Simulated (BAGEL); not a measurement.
# C5H8 (1,1-dimethylallene): B3LYP/def2-SVP (density fitting with cc-pvqz-jkfit)

What is the energy change on altering one bond length of C5H8 (1,1-dimethylallene) at B3LYP/def2-SVP (density fitting with cc-pvqz-jkfit)? 

The results are computed with BAGEL 1.2.2.

1 further run of the same task is left out (it didn't finish).

**Experimental background.**

NIST CCCBDB quotes, for the gas: dipole moment 0.55 D.

How close the calculation comes is told below.

### 1 The structure to begin with

C5H8: 13 atoms, total charge 0, spin state singlet. As SMILES, `C=C=C(C)C`. Geometry: relaxed at PBE0-D4/def2-TZVP.

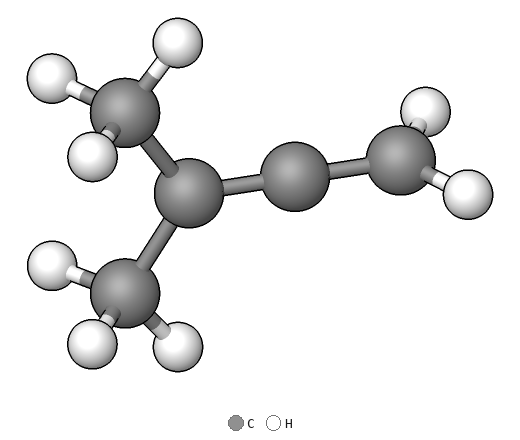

Viewed from a chosen angle; carbon grey, hydrogen white.

### 2 The energy at B3LYP/def2-SVP (density fitting with cc-pvqz-jkfit)

dft.json reads:

```json
{ "bagel": [

{
  "title": "molecule",
  "basis": "svp",
  "df_basis": "cc-pvqz-jkfit",
  "angstrom": true,
  "geometry": [
    { "atom": "C", "xyz": [      -1.820820,       0.665170,      -1.416290 ] },
    { "atom": "C", "xyz": [      -0.833910,       0.304840,      -0.648500 ] },
    { "atom": "C", "xyz": [       0.155090,      -0.056520,       0.120770 ] },
    { "atom": "C", "xyz": [       0.831080,       0.916070,       1.043000 ] },
    { "atom": "C", "xyz": [       0.672960,      -1.465510,       0.126930 ] },
    { "atom": "H", "xyz": [      -2.851840,       0.603780,      -1.080100 ] },
    { "atom": "H", "xyz": [      -1.649170,       1.040300,      -2.421080 ] },
    { "atom": "H", "xyz": [       0.757220,       0.573430,       2.080400 ] },
    { "atom": "H", "xyz": [       0.391020,       1.910190,       0.974110 ] },
    { "atom": "H", "xyz": [       1.897460,       0.989890,       0.805400 ] },
    { "atom": "H", "xyz": [       0.590230,      -1.898640,       1.129240 ] },
    { "atom": "H", "xyz": [       1.733980,      -1.483800,      -0.143160 ] },
    { "atom": "H", "xyz": [       0.126690,      -2.099200,      -0.570700 ] }
  ]
},

{ "title": "ks", "xc_func": "b3lyp", "charge": 0 },

{ "title": "print", "file": "orbitals.molden", "orbitals": true }

]}
```

On the command line:

```sh
$ BAGEL_NUM_THREADS=1 BAGEL dft.json > dft.out
```

What it wrote:

```text
* using 1 threads per process

  ===============================================================
  ===============================================================

  *** Geometry ***

  { "atom" : "C", "xyz" : [     -3.440851,      1.256989,     -2.676400 ] },
  { "atom" : "C", "xyz" : [     -1.575862,      0.576064,     -1.225487 ] },
  { "atom" : "C", "xyz" : [      0.293078,     -0.106807,      0.228222 ] },
  { "atom" : "C", "xyz" : [      1.570514,      1.731121,      1.970984 ] },
  { "atom" : "C", "xyz" : [      1.271710,     -2.769413,      0.239863 ] },
  { "atom" : "H", "xyz" : [     -5.389197,      1.140979,     -2.041093 ] },
  { "atom" : "H", "xyz" : [     -3.116480,      1.965882,     -4.575178 ] },
  { "atom" : "H", "xyz" : [      1.430938,      1.083626,      3.931386 ] },
  { "atom" : "H", "xyz" : [      0.738921,      3.609736,      1.840801 ] },
  { "atom" : "H", "xyz" : [      3.585680,      1.870621,      1.521985 ] },
  { "atom" : "H", "xyz" : [      1.115373,     -3.587910,      2.133954 ] },
  { "atom" : "H", "xyz" : [      3.276747,     -2.803976,     -0.270533 ] },
  { "atom" : "H", "xyz" : [      0.239409,     -3.966913,     -1.078467 ] },

  Number of auxiliary basis functions:      938

  Since a DF basis is specified, we compute 2- and 3-index integrals:
    o Being stored without compression. Storage requirement is 0.091 GB

  Number of basis functions:      110
  Number of electrons      :       38

    * METHOD: MOLECULE                             1.16

  *** Kohn-Sham DFT ***

    * Removing 25714 points whose weight is below 1.00e-10
    * Grid points: 168064

  === Nuclear Repulsion ===
   157.9181337097

       - DIIS with orbital gradients will be used.

  === KS iteration (b3lyp / svp) ===
      0       -152.09660539          0.12787516           0.77
      1       -163.08213876          0.11881917           0.75
      2       -152.73146637          0.18052819           0.75
      3       -182.79428520          0.09241916           0.74
      4       -188.76792293          0.07668032           0.74
      5       -194.18457666          0.03475239           0.74
      6       -194.62229642          0.02562646           0.73
      7       -195.02508508          0.01290948           0.73
      8       -195.14645279          0.00269018           0.74
      9       -195.14980616          0.00175232           0.74
     10       -195.15193681          0.00012984           0.74
     11       -195.15195136          0.00004746           0.74
     12       -195.15195293          0.00001896           0.74
     13       -195.15195319          0.00000300           0.74
     14       -195.15195319          0.00000111           0.73
     15       -195.15195319          0.00000020           0.73
     16       -195.15195319          0.00000013           0.74
     17       -195.15195319          0.00000002           0.74
     18       -195.15195319          0.00000001           0.74
    * SCF iteration converged.

    * Permanent dipole moment:
           (   -0.189272,     0.069181,    -0.147110) a.u.

    * METHOD: KS                                  15.49

    * METHOD: PRINT                                0.03

  ===============================================================
```

It took 17 s on 1 thread of Arm Neoverse V1, shared host; peak memory 0.84 GiB.

### 3 The distorted shape, same level

input.json reads:

```json
{ "bagel": [

{
  "title": "molecule",
  "basis": "svp",
  "df_basis": "cc-pvqz-jkfit",
  "angstrom": true,
  "geometry": [
    { "atom": "C", "xyz": [      -2.673888,       0.606116,      -1.226218 ] },
    { "atom": "C", "xyz": [      -1.686978,       0.245786,      -0.458428 ] },
    { "atom": "C", "xyz": [      -0.697978,      -0.115574,       0.310842 ] },
    { "atom": "C", "xyz": [      -0.021988,       0.857016,       1.233072 ] },
    { "atom": "C", "xyz": [      -0.180108,      -1.524564,       0.317002 ] },
    { "atom": "H", "xyz": [      -3.704908,       0.544726,      -0.890028 ] },
    { "atom": "H", "xyz": [      -2.502238,       0.981246,      -2.231008 ] },
    { "atom": "H", "xyz": [      -0.095848,       0.514376,       2.270472 ] },
    { "atom": "H", "xyz": [      -0.462048,       1.851136,       1.164182 ] },
    { "atom": "H", "xyz": [       1.897460,       0.989890,       0.805400 ] },
    { "atom": "H", "xyz": [      -0.262838,      -1.957694,       1.319312 ] },
    { "atom": "H", "xyz": [       0.880912,      -1.542854,       0.046912 ] },
    { "atom": "H", "xyz": [      -0.726378,      -2.158254,      -0.380628 ] }
  ]
},

{ "title": "ks", "xc_func": "b3lyp", "charge": 0 },

{ "title": "print", "file": "orbitals.molden", "orbitals": true }

]}
```

On the command line:

```sh
$ BAGEL_NUM_THREADS=1 BAGEL input.json > input.out
```

What it wrote:

```text
* using 1 threads per process

  ===============================================================
  ===============================================================

  *** Geometry ***

  { "atom" : "C", "xyz" : [     -5.052916,      1.145393,     -2.317216 ] },
  { "atom" : "C", "xyz" : [     -3.187926,      0.464468,     -0.866303 ] },
  { "atom" : "C", "xyz" : [     -1.318987,     -0.218403,      0.587406 ] },
  { "atom" : "C", "xyz" : [     -0.041551,      1.619526,      2.330168 ] },
  { "atom" : "C", "xyz" : [     -0.340355,     -2.881008,      0.599047 ] },
  { "atom" : "H", "xyz" : [     -7.001261,      1.029383,     -1.681909 ] },
  { "atom" : "H", "xyz" : [     -4.728545,      1.854286,     -4.215994 ] },
  { "atom" : "H", "xyz" : [     -0.181126,      0.972030,      4.290570 ] },
  { "atom" : "H", "xyz" : [     -0.873144,      3.498140,      2.199985 ] },
  { "atom" : "H", "xyz" : [      3.585680,      1.870621,      1.521985 ] },
  { "atom" : "H", "xyz" : [     -0.496692,     -3.699505,      2.493138 ] },
  { "atom" : "H", "xyz" : [      1.664682,     -2.915572,      0.088651 ] },
  { "atom" : "H", "xyz" : [     -1.372655,     -4.078509,     -0.719283 ] },

  Number of auxiliary basis functions:      938

  Since a DF basis is specified, we compute 2- and 3-index integrals:
    o Being stored without compression. Storage requirement is 0.091 GB

  Number of basis functions:      110
  Number of electrons      :       38

    * METHOD: MOLECULE                             1.17

  *** Kohn-Sham DFT ***

    * Removing 24735 points whose weight is below 1.00e-10
    * Grid points: 169043

  === Nuclear Repulsion ===
   155.5621390681

       - DIIS with orbital gradients will be used.

  === KS iteration (b3lyp / svp) ===
      0       -151.50670664          0.12691096           0.77
      1       -162.57040474          0.11558150           0.74
      2       -150.43807508          0.16492723           0.74
      3       -183.64697531          0.09213035           0.74
      4       -186.00958851          0.09600419           0.74
      5       -193.95386607          0.03715159           0.74
      6       -194.27727709          0.03035161           0.74
      7       -194.24603367          0.02830827           0.74
      8       -194.99737517          0.00652041           0.74
      9       -195.03066294          0.00246615           0.74
     10       -195.03444126          0.00110317           0.74
     11       -195.03522439          0.00055070           0.74
     12       -195.03545179          0.00020265           0.74
     13       -195.03547846          0.00007167           0.75
     14       -195.03548299          0.00002284           0.74
     15       -195.03548352          0.00000430           0.74
     16       -195.03548353          0.00000271           0.74
     17       -195.03548353          0.00000120           0.74
     18       -195.03548353          0.00000043           0.74
     19       -195.03548353          0.00000025           0.74
     20       -195.03548353          0.00000009           0.75
     21       -195.03548353          0.00000004           0.75
     22       -195.03548353          0.00000001           0.75
     23       -195.03548353          0.00000000           0.75
    * SCF iteration converged.

    * Permanent dipole moment:
           (    0.460856,     0.177024,    -0.041846) a.u.

    * METHOD: KS                                  19.27

    * METHOD: PRINT                                0.03

  ===============================================================
```

It took 21 s on 1 thread of Arm Neoverse V1, shared host; peak memory 0.84 GiB.

### 4 What came out

Level: B3LYP/def2-SVP (density fitting with cc-pvqz-jkfit).

```
                                                          quantity          value
                                         first shape: total energy  -195.15195 Eh
                                        first shape: dipole moment         0.63 D
                                          first shape: HOMO energy       -6.58 eV
                                          first shape: LUMO energy        0.63 eV
                                        first shape: HOMO–LUMO gap        7.21 eV
                                     distorted shape: total energy  -195.03548 Eh
                                    distorted shape: dipole moment         1.26 D
                                      distorted shape: HOMO energy       -6.63 eV
                                      distorted shape: LUMO energy       -1.94 eV
                                    distorted shape: HOMO–LUMO gap        4.68 eV
energy change with the C4–H10 bond stretched from 1.095 to 1.971 Å       3.169 eV
```

What this shows: With the C4–H10 bond stretched from 1.095 to 1.971 Å the energy rises by 3.17 eV (306 kJ/mol). The first shape isn't relaxed at this level, so the change isn't measured from a minimum. A restricted reference can't describe the breaking bond well at this length. Experiment gives 0.55 D for the dipole moment (NIST CCCBDB), so the computed value is 0.08 D (15 %) too high.
